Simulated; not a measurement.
# Phonon dispersion of LiCl by LDA and PBE+D3(BJ)

LiCl, cubic, space group Fm3̄m (No. 225). Each set was computed in Quantum ESPRESSO at the lattice constants that its functional gives at zero pressure. Both runs share their settings: phonons from the forces in 3 × 3 × 3 supercells with displaced atoms (a plane-wave cutoff of 612 eV and 6 × 6 × 6 k-points for the unit cell).

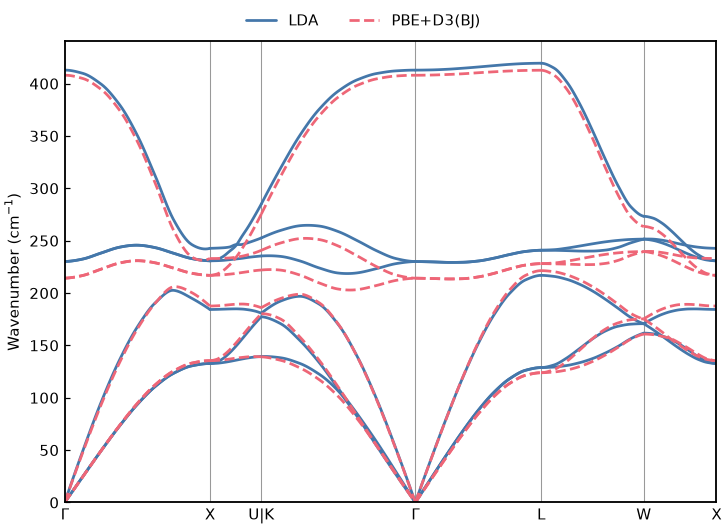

| functional | lattice constants | highest frequency on the path |
| --- | --- | --- |
| LDA | a = 4.964 Å | 420 cm⁻¹ |
| PBE+D3(BJ) | a = 5.035 Å | 413 cm⁻¹ |

The larger the cell, the lower the top of the spectrum: from LDA to PBE+D3(BJ) the volume grows by 4.3 % and the highest frequency falls by 1.6 %.

Wall times in the study that this comes from, which may hold more runs than are used here (LiCl, cutoff 45 Ry), on shared hosts:

| program | run | level | atoms | k-mesh | supercell | hardware | runs | wall time |
| --- | --- | --- | --- | --- | --- | --- | --- | --- |
| Quantum ESPRESSO's pw.x | SCF | LDA | 2 | 6×6×6 | – | 8 MPI ranks of Intel Xeon at 2.70GHz | 1 | 2.7 s |
| Quantum ESPRESSO's pw.x | cell relaxation | LDA | 2 | 8×8×8 | – | 8 MPI ranks of Intel Xeon at 2.70GHz | 1 | 8.6 s |
| Quantum ESPRESSO's pw.x | SCF | LDA | 2 | 8×8×8 | – | 8 MPI ranks of Intel Xeon at 2.70GHz | 1 | 2.9 s |
| Quantum ESPRESSO's ph.x | phonons by linear response | LDA | 2 | 8×8×8 | – | 8 MPI ranks of Intel Xeon at 2.70GHz | 1 | 23 s |
| Quantum ESPRESSO's pw.x | SCF | LDA | 54 in the unit cell | 2×2×2 | 3×3×3 | 4 MPI ranks of Intel Xeon at 2.70GHz | 2 | 14 to 15 min each |
| Quantum ESPRESSO's pw.x | SCF | PBE+D3(BJ) | 2 | 6×6×6 | – | 4 MPI ranks of Arm Neoverse V1 | 1 | 2.2 s |
| Quantum ESPRESSO's pw.x | cell relaxation | PBE+D3(BJ) | 2 | 8×8×8 | – | 4 MPI ranks of Arm Neoverse V1 | 1 | 14 s |
| Quantum ESPRESSO's pw.x | SCF | PBE+D3(BJ) | 2 | 8×8×8 | – | 4 MPI ranks of Arm Neoverse V1 | 1 | 3.1 s |
| Quantum ESPRESSO's d3hess.x | Hessian of the dispersion term | PBE+D3(BJ) | 2 | 8×8×8 | – | 1 thread of Arm Neoverse V1 | 1 | 1.9 s |
| Quantum ESPRESSO's ph.x | phonons by linear response | PBE+D3(BJ) | 2 | 8×8×8 | – | 4 MPI ranks of Arm Neoverse V1 | 1 | 36 s |
| Quantum ESPRESSO's pw.x | SCF | PBE+D3(BJ) | 54 in the unit cell | 2×2×2 | 3×3×3 | 2 MPI ranks of Arm Neoverse V1 | 2 | 21 min each |

Each time is that of one step. Some steps read the files of earlier runs, which need not all be listed here.

[This study's Quantum ESPRESSO runs used version 7.5.]
